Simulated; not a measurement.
# Run report: SrMg, single-point calculation

- system: SrMg (P4/mmm, 2 atoms in the cell)
- method: DFT PBEsol, scalar-relativistic, plane waves, PAW, no spin polarisation

The structure derives from an entry of the Crystallography Open Database. It belongs to a series of runs on one base structure; here: strain -0.015 along x and y, -0.030 along z, atoms carried along. Figures and captions count atoms from 1; the log counts them from 0 in places.

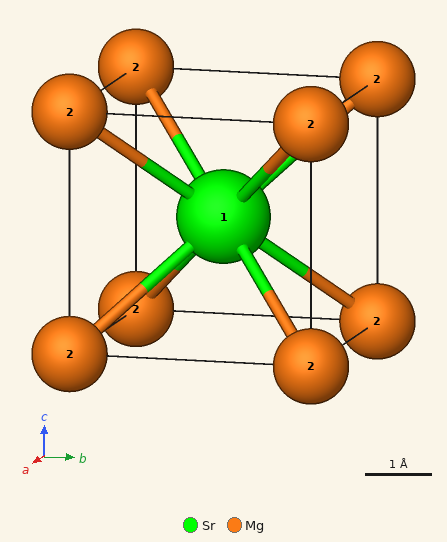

Fig. 1: The structure (ball-and-stick view of the cell of the calculation, seen slightly off an axis; atoms are numbered from 1 in the order of the input). An atom can appear more than once, as a periodic image.

**Input**
```yaml
crystal:
  lattice:
    - [3.8415, 0.0, 0.0]
    - [0.0, 3.8415, 0.0]
    - [0.0, 0.0, 3.783]
  atoms:
    - { symbol: Sr, position: [0.5, 0.5, 0.5] }
    - { symbol: Mg, position: [0.0, 0.0, 0.0] }
basis:
  ecutwfc: 420
kpoints:
  mp_grid: { grid: [12, 12, 12] }
hamiltonian:
  xc: pbesol
scf:
  occupations: { method: gaussian, width: 0.15 }
output:
  forces: true
  stress: true
  eigenvalues: true
  write_density: true
  write_potential: true
  elf: true
  volumetric_format: npy
```

Hardware: 1 thread of Arm Neoverse V2, 24 GiB of memory available, shared host.

Launch command:
```bash
dft run input.yaml --threads 1 --pin off --max-ram 2560MiB --backend cpu --events-out ev --progress --plain --runs-dir out
```

**The program's output**
```
Engine: dft, aarch64-unknown-linux-gnu
Pseudopotentials: kind: paw
Pseudopotential: Sr, paw, valence charge 10, recommended cutoff 420 eV (normal), Sr.paw
Pseudopotential: Mg, paw, valence charge 10, recommended cutoff 420 eV (normal), Mg.paw
Functional definition: PBEsol
  exchange = pbesol_x
  correlation = pbesol_c
Crystal: 2 atoms, lattice volume = 55.826 Å³
Basis set: ecut = 420 eV, 1085 PW (Γ), exchange–correlation on 54×54×54 points (8 copies of the dense FFT grid, shifted against one another)
Bands: 14, of which v1, the nominal top of the filled ones, is band 10 counted from 1 (9 counted from 0)
Symmetry: 16 space group operations
Space group: P4/mmm (ITA 123), of the structure as read, at distance tolerance 3.8e-5 Å
k-points: 196 of 1728
Non-local potential: Sr, projectors of the file, l = 0: 3, l = 1: 2, l = 2: 2
Non-local potential: Mg, projectors of the file, l = 0: 3, l = 1: 2, l = 2: 1
PAW form: soft (Blöchl's): semilocal exchange-correlation on the pseudo side does not see the compensation charge
PAW frozen core: Sr, regenerated for the run's functional, and the local potential with it (the file was generated under x = pbe(κ = 0.804, μ = 0.2195149727645171), c = pbe(β = 0.06672455060314922))
PAW frozen core: Mg, regenerated for the run's functional, and the local potential with it (the file was generated under x = pbe(κ = 0.804, μ = 0.2195149727645171), c = pbe(β = 0.06672455060314922))
PAW one-centre angular grid: Sr, 110 points (default); XC on 64 Gauss nodes
PAW one-centre angular grid: Mg, 110 points (default); XC on 64 Gauss nodes
Initial density: superposition of atomic densities (neutral atoms: chi_scale 0, normalization atom), corrected by the library's trained network
Initial wavefunctions: pseudopotential atomic-orbital guess
Functional: x = pbesol(κ = 0.804, μ = 0.12345679012345678), c = pbesol(β = 0.046)
SCF iter   1: F=—  HF=-5404.117973 eV  |F-HF|=—  |Δ(HF+E_count)|=         —  Δρ=1.94e-3  dr2=9.74e-4  ethr=1.77e-3  ⟨swp⟩=6.6  Hψ=17322  notcnv=0
preconditioner: auto → none  [metal: Δε(μ)=0.013 eV  Ē_g=4.296 eV  σ=0.150 eV  W_gap=0.05  n_scr=6 (ndim 8)  ℏωp=9.9 eV  f_vac=0.000  D(μ)=1.33/eV (n_scr^D=6)  sad-step TF]
SCF iter   2: F=—  HF=-5404.117657 eV  |F-HF|=—  |Δ(HF+E_count)|=   3.16e-4  Δρ=8.97e-4  dr2=2.76e-4  ethr=4.87e-6  ⟨swp⟩=2.7  Hψ=6746  notcnv=0
SCF iter   3: F=—  HF=-5404.117602 eV  |F-HF|=—  |Δ(HF+E_count)|=   5.49e-5  Δρ=1.75e-4  dr2=6.88e-6  ethr=1.38e-6  ⟨swp⟩=2.0  Hψ=4665  notcnv=0
SCF iter   4: F=—  HF=-5404.117593 eV  |F-HF|=—  |Δ(HF+E_count)|=   9.41e-6  Δρ=2.08e-5  dr2=1.51e-7  ethr=3.44e-8  ⟨swp⟩=2.7  Hψ=4736  notcnv=0
iter 5 did not close the SCF: its close was put off for the readings that it lacked (scf_convergence_deferred on its scf_iter line)
SCF iter   5: F=-5404.117593 eV  HF=-5404.117593 eV  |F-HF|=4.19e-10  |Δ(HF+E_count)|=   2.09e-8  Δρ=2.54e-6  dr2=3.17e-9  ethr=7.56e-10  ⟨swp⟩=2.0  Hψ=4717  notcnv=0
SCF iter   6: F=-5404.117593 eV  HF=-5404.117593 eV  |F-HF|=1.90e-10  |Δ(HF+E_count)|=   1.41e-9  Δρ=9.15e-7  dr2=4.56e-10  ethr=1.58e-11  ⟨swp⟩=7.2  Hψ=19252  notcnv=0
SCF 1 converged in 6 iterations: F = -5404.117593 eV  dr2 = 4.56e-10
  greatest PAW one-centre occupation: 1.000 electrons in one spin orbital (limit 2), on the Mg atom at site 1 (counted from 0), in its partial waves of l = 0
SCF converged after 6 iterations
Free energy (F): -5404.117593 eV
Harris-Foulkes:  -5404.117593 eV  (|F-HF|=1.90e-10)
Internal energy: -5404.102580 eV  (E = F + TS)
E sigma→0 (E₀):  -5404.110086 eV
Entropy (-TS):   -0.015013 eV (-7.506 meV/atom)
Fermi energy:    7.636226 eV
--- Per-component energies (eV) ---
  E_band       = -433.802330
  E_kinetic    = 322.426930
  E_local      = -2270.533944  (includes V_loc(G=0)·N_el)
  E_nonlocal   = 300.780859
  E_hartree    = 740.209451
  E_xc         = -200.404021
  E_vxc        = -198.850778  (∫ρ·V_xc dr)
  E_paw        = -2925.639611  (= ΣΔE_a)
  E_vpaw       = -68.044106  (= ΣTr[D̂ρ^β])
  E_aug_tail   = -0.000005  (compensation charges beyond the density's cutoff)
  E_ewald      = -1371.135449
  E_core_change = 0.193210  (= ΣΔE_core)
  E_smearing   = -0.015013  (= −TS)
  E_closure    = 0.000000  (closes the sum)
  Σ components = -5404.117593   (vs F -5404.117593, Δ=0.00e0)
--- Forces (eV/Å), atoms counted from 1 ---
  atom   1  Sr    -0.00000000    -0.00000000     0.00000000
  atom   2  Mg    -0.00000000     0.00000000     0.00000000
  max |Σ_I F_I| component: 1.63e-30 eV/Å
--- Stress (GPa, compression-positive) ---
        7.363009       0.000000       0.000000
        0.000000       7.363009       0.000000
        0.000000       0.000000       7.522281
  P = ⅓ Tr σ = 7.4161 GPa (74.161 kbar)
--- Band table (eV; the first three rows and the last of 196) ---
  k-point 0: bands = ["-67.6538", "-34.5988", "-34.5988", "-34.5976", "-27.6771", "-9.6473", "-9.6473", "-9.6304", "2.2589", "8.1801", "8.2262", "12.2615", "12.2615", "12.5416"]
  k-point 1: bands = ["-67.6538", "-34.5988", "-34.5988", "-34.5978", "-27.6753", "-9.6590", "-9.6448", "-9.6448", "2.3553", "8.1967", "8.2344", "11.8774", "11.8774", "12.3522"]
  k-point 2: bands = ["-67.6538", "-34.5988", "-34.5988", "-34.5982", "-27.6705", "-9.7362", "-9.6378", "-9.6378", "2.6365", "8.0184", "8.3929", "11.2996", "11.2996", "12.1229"]
  k-point 195: bands = ["-67.6536", "-34.6003", "-34.6003", "-34.5996", "-27.6099", "-9.9247", "-9.8901", "-9.8901", "6.7179", "6.7179", "6.7423", "9.0719", "11.7473", "11.7473"]
```

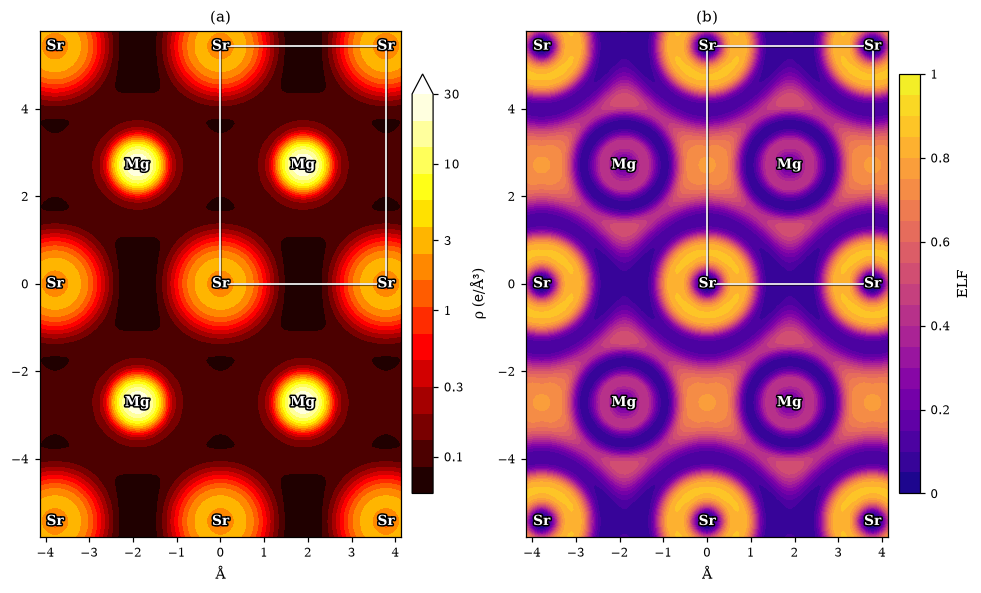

Fig. 2: (a) valence charge density (pseudo); (b) electron localisation function on the (110) plane of the conventional cell. Sr–Mg (3.31 Å): the density is about 0.09 e/Å³ at the midpoint; the ELF is about 0.20 at the midpoint; no localised pair between them. Sr–Sr (3.78 Å): ρ is about 0.06 e/Å³ halfway; the ELF is about 0.05 at the midpoint (no shared electron pair). Away from the nuclei the density in this plane falls to 0.06 e/Å³ at its lowest. The strong features right at Sr lie inside the PAW spheres (semicore, d or f shells) and say nothing about bonding. In a PAW calculation such maps are meaningful between the atoms, not at the nuclei.

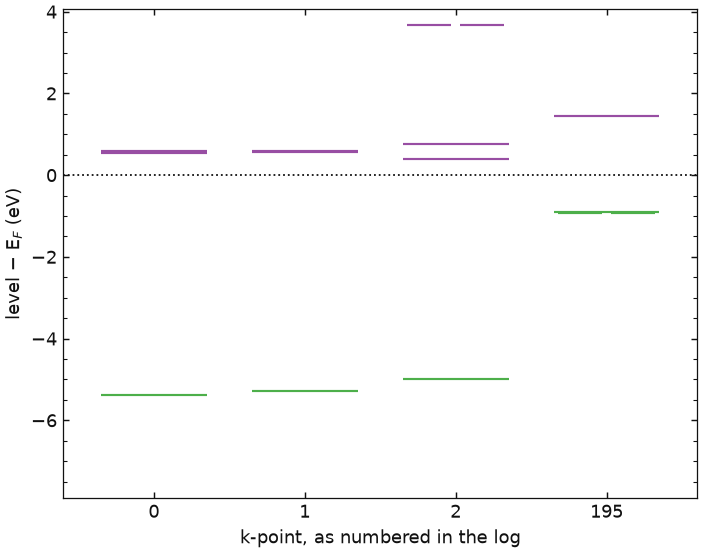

Fig. 3: Kohn–Sham levels near the Fermi level (dotted) at the few k-points that the log prints; levels within 0.02 eV of each other stand side by side. The system is metallic on the full mesh.

**Results in brief**

```csv
quantity,value
outcome,converged
space group (tolerance 0.01 Å),P4/mmm (123)
electrons treated,20
free energy,−5404.1176 eV
Fermi energy,7.636 eV
gap on the k-point mesh,none (metallic)
pressure,7.42 GPa
largest force (length of the vector),under 0.001 eV/Å
wall time,10 s
peak memory,0.39 GiB
```

**Remarks**

The cell is under a pressure of 7.4 GPa at this level, so it is not at its equilibrium volume.
